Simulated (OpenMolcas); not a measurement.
**Co²⁺: multiconfigurational calculation**

- system: Co²⁺, among 6 point charges of −2 e at 2.25 Å, octahedron (Oh), whose field is part of the energies.
- method: state-averaged SS-CASPT2, IPEA shift 0.25, imaginary shift 0.1 hartree, closed shells 3s 3p correlated, active space 7 electrons in the shell 3d, basis ANO-RCC-VDZP, DKH2 scalar Hamiltonian, spin-orbit coupling by RASSI with atomic mean-field integrals (OpenMolcas)

## Input
```
&GATEWAY
Coord
1

Co 0.0 0.0 0.0
Basis=ANO-RCC-VDZP
Group=XYZ
NoMove
AngMom=0.0 0.0 0.0
AMFI
XField
3 Angstrom 0
2.250000 0.000000 0.000000 -2.000000
0.000000 2.250000 0.000000 -2.000000
0.000000 0.000000 2.250000 -2.000000
&SEWARD
&RASSCF
FileOrb=start.orb
Symmetry=1
Spin=4
nActEl=7 0 0
Inactive=3 6
Ras2=5 0
CIRoot=10 10 1
SDav=10
CIMx=300
Iter=120 100
PrWF=0.3
OrbListing=Nothing
MaxOrb=0
>>> COPY $Project.JobIph JOB001
&RASSCF
FileOrb=start.orb
Symmetry=1
Spin=2
nActEl=7 0 0
Inactive=3 6
Ras2=5 0
CIRoot=40 40 1
SDav=40
CIMx=300
Iter=120 100
PrWF=0.3
OrbListing=Nothing
MaxOrb=0
>>> COPY $Project.JobIph JOB002
&RASSI
NrOfJobIphs=2 10 40
1 2 3 4 5 6 7 8 9 10
1 2 3 4 5 6 7 8 9 10 11 12 13 14 15 16 17 18 19 20 21 22 23 24 25 26 27
28 29 30 31 32 33 34 35 36 37 38 39 40
IphNames
JOB001
JOB002
EJob
SpinOrbit
DIPRint=1.0
SOCoupling=1000.0
Subsets=2
Property=9
'ANGMOM' 1 'ANGMOM' 2 'ANGMOM' 3 'MLTPL  1' 1 'MLTPL  1' 2 'MLTPL  1' 3
'AMFI' 1 'AMFI' 2 'AMFI' 3
SOProperty=3
'ANGMOM' 1 'ANGMOM' 2 'ANGMOM' 3
>>> COPY JOB001 $Project.JobIph
&CASPT2
Multistate=10 1 2 3 4 5 6 7 8 9 10
NoMult
Frozen=2 3
IPEA=0.25
Imaginary=0.1
MaxIter=60
WThr=0.0 0.3 0.05
PrWF=0.5
NoMix
>>> COPY JOB002 $Project.JobIph
&CASPT2
Multistate=40 1 2 3 4 5 6 7 8 9 10 11 12 13 14 15 16 17 18 19 20 21 22
23 24 25 26 27 28 29 30 31 32 33 34 35 36 37 38 39 40
NoMult
Frozen=2 3
IPEA=0.25
Imaginary=0.1
MaxIter=60
WThr=0.0 0.3 0.05
PrWF=0.5
NoMix
```

The file start.orb holds starting orbitals from an earlier step. A driver script formed the levels outside the program, from RASSI's spin-orbit matrix and the CASPT2 energies (for multi-state variants, the effective Hamiltonian), averaged over the components of each term or state. The log and the time are those of the CASPT2 step.

Hardware: 1 CPU thread, shared host.

## Output (extracts)
```
--- CASPT2 ---
Orbital specifications:
      -----------------------

      Symmetry species                           1   2
                                                ag  au
      Frozen orbitals                            2   3
      Inactive orbitals                          1   3
      Active orbitals                            5   0
      Secondary orbitals                         7  13
      Deleted orbitals                           0   0
      Number of basis functions                 15  19
Type of calculation                        SS-CASPT2
      Fock operator                              state-specific
      IPEA shift                                 0.25
      Real shift                                 0.00
      Imaginary shift                            0.10
      The input orbitals will be transformed to quasi-canonical
Reference energy:       -1396.6631666876
      E2 (Non-variational):      -0.3919614451
      Shift correction:          -0.0001447335
      E2 (Variational):          -0.3921061786
      Total energy:           -1397.0552728662
      Residual norm:              0.0000008549
      Reference weight:           0.93883
      Contributions to the CASPT2 correlation energy
      Active & Virtual Only:         -0.1628516012
      One Inactive Excited:          -0.1686206819
      Two Inactive Excited:          -0.0604891620
Reference energy:       -1396.6631666876
      E2 (Non-variational):      -0.3921636083
      Shift correction:          -0.0001425541
      E2 (Variational):          -0.3923061624
      Total energy:           -1397.0554728500
      Residual norm:              0.0000009593
      Reference weight:           0.93876
      Contributions to the CASPT2 correlation energy
      Active & Virtual Only:         -0.1629795680
      One Inactive Excited:          -0.1686583601
      Two Inactive Excited:          -0.0605256802
::    CASPT2 Root  1     Total energy:  -1397.05527287
::    CASPT2 Root  2     Total energy:  -1397.05547285
::    CASPT2 Root  3     Total energy:  -1397.05700540
::    CASPT2 Root  4     Total energy:  -1397.04373403
::    CASPT2 Root  5     Total energy:  -1397.04367218
::    CASPT2 Root  6     Total energy:  -1397.04486725
::    CASPT2 Root  7     Total energy:  -1397.02210022
::    CASPT2 Root  8     Total energy:  -1396.97380884
::    CASPT2 Root  9     Total energy:  -1396.97382070
::    CASPT2 Root 10     Total energy:  -1396.97352179
--- CASPT2 ---
Orbital specifications:
      -----------------------

      Symmetry species                           1   2
                                                ag  au
      Frozen orbitals                            2   3
      Inactive orbitals                          1   3
      Active orbitals                            5   0
      Secondary orbitals                         7  13
      Deleted orbitals                           0   0
      Number of basis functions                 15  19
Type of calculation                        SS-CASPT2
      Fock operator                              state-specific
      IPEA shift                                 0.25
      Real shift                                 0.00
      Imaginary shift                            0.10
      The input orbitals will be transformed to quasi-canonical
Reference energy:       -1396.5780713504
      E2 (Non-variational):      -0.4000675876
      Shift correction:          -0.0001424650
      E2 (Variational):          -0.4002100526
      Total energy:           -1396.9782814031
      Residual norm:              0.0000001876
      Reference weight:           0.93733
      Contributions to the CASPT2 correlation energy
      Active & Virtual Only:         -0.1664603380
      One Inactive Excited:          -0.1717132581
      Two Inactive Excited:          -0.0618939915
Reference energy:       -1396.5780713504
      E2 (Non-variational):      -0.4000388720
      Shift correction:          -0.0001424606
      E2 (Variational):          -0.4001813326
      Total energy:           -1396.9782526831
      Residual norm:              0.0000002060
      Reference weight:           0.93734
      Contributions to the CASPT2 correlation energy
      Active & Virtual Only:         -0.1664577212
      One Inactive Excited:          -0.1716871672
      Two Inactive Excited:          -0.0618939836
::    CASPT2 Root  1     Total energy:  -1396.97828140
::    CASPT2 Root  2     Total energy:  -1396.97825268
::    CASPT2 Root  3     Total energy:  -1396.97503147
::    CASPT2 Root  4     Total energy:  -1396.97499458
::    CASPT2 Root  5     Total energy:  -1396.97500801
::    CASPT2 Root  6     Total energy:  -1396.97445598
::    CASPT2 Root  7     Total energy:  -1396.97414946
::    CASPT2 Root  8     Total energy:  -1396.97413760
::    CASPT2 Root  9     Total energy:  -1396.96929715
::    CASPT2 Root 10     Total energy:  -1396.95837778
::    CASPT2 Root 11     Total energy:  -1396.95829804
::    CASPT2 Root 12     Total energy:  -1396.95837715
::    CASPT2 Root 13     Total energy:  -1396.94382604
::    CASPT2 Root 14     Total energy:  -1396.94393967
::    CASPT2 Root 15     Total energy:  -1396.94393374
::    CASPT2 Root 16     Total energy:  -1396.94444482
::    CASPT2 Root 17     Total energy:  -1396.94443618
::    CASPT2 Root 18     Total energy:  -1396.94442340
::    CASPT2 Root 19     Total energy:  -1396.93825403
::    CASPT2 Root 20     Total energy:  -1396.93799484
::    CASPT2 Root 21     Total energy:  -1396.93177357
::    CASPT2 Root 22     Total energy:  -1396.93172166
::    CASPT2 Root 23     Total energy:  -1396.93178059
::    CASPT2 Root 24     Total energy:  -1396.93862477
::    CASPT2 Root 25     Total energy:  -1396.93843191
::    CASPT2 Root 26     Total energy:  -1396.93418389
::    CASPT2 Root 27     Total energy:  -1396.93415355
::    CASPT2 Root 28     Total energy:  -1396.93416942
::    CASPT2 Root 29     Total energy:  -1396.87318524
::    CASPT2 Root 30     Total energy:  -1396.87320321
```

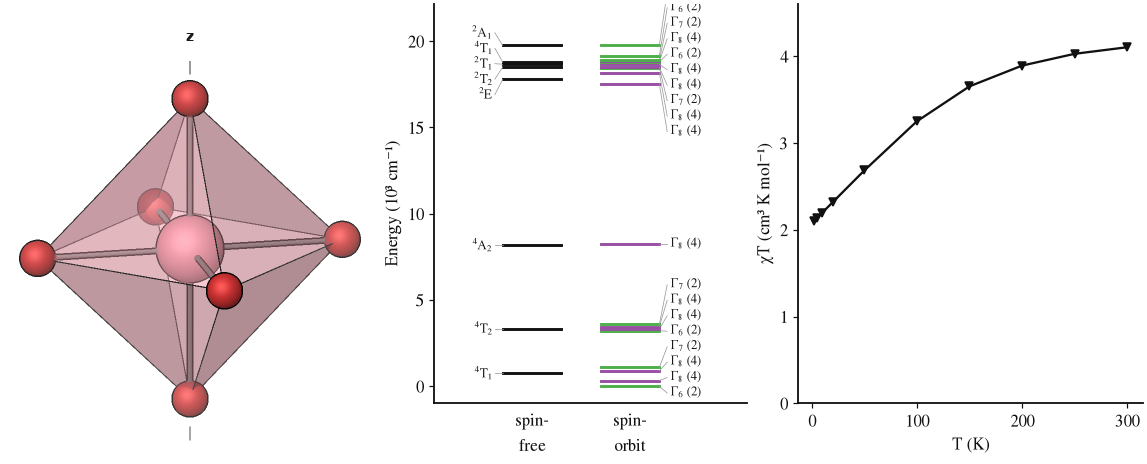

Co²⁺ (3d⁷) among 6 point charges of −2 e at 2.25 Å, arranged as: octahedron (Oh), with its levels and susceptibility. Labels give the representation in O, Td, D4 or D3 as the site allows (double group for half-integer spin) where it could be assigned and, in brackets, the degeneracy; spin-free states, where drawn, share the zero of the spin-orbit levels. Powder susceptibility by Van Vleck's formula. The ground level is Γ₆, a Kramers doublet, 100 % from states of spin multiplicity 4. Its principal g values are 4.70, 4.70 and 4.70, isotropic. The next level lies at 330 cm⁻¹ (Γ₈). The lowest spin-free state is ⁴T₁, from the free-ion F term; of the same spin there follow at 2,600 cm⁻¹ (⁴T₂), 7,420 cm⁻¹ (⁴A₂) and 18,000 cm⁻¹ (⁴T₁) above it. χT is 2.10 cm³ K mol⁻¹ at 2 K and 4.10 at 300 K, an effective moment of 5.73 μB.

## Key numbers

- outcome: converged; degenerate states are split by up to 380 cm⁻¹
- energy of the lowest spin-free term: −1397.05592 hartree
- energy of the lowest spin-orbit level: −1397.05931 hartree
- CASPT2 correlation energy: −0.3928 hartree
- largest spread among components of a term: 380.2 cm⁻¹
- lowest reference weight: 0.931
- wall time: 2.1 s

## Notes

The components of ⁴T1, which symmetry makes degenerate, are split by 380 cm⁻¹ in CASPT2, and those of 4 more by over 50 cm⁻¹. This is an artefact; the levels of such states rest on averages and are uncertain by about as much. Caveats: point charges lack covalency, field too small at true ligand charges; small active space favours high spin, ground spin may be wrong.
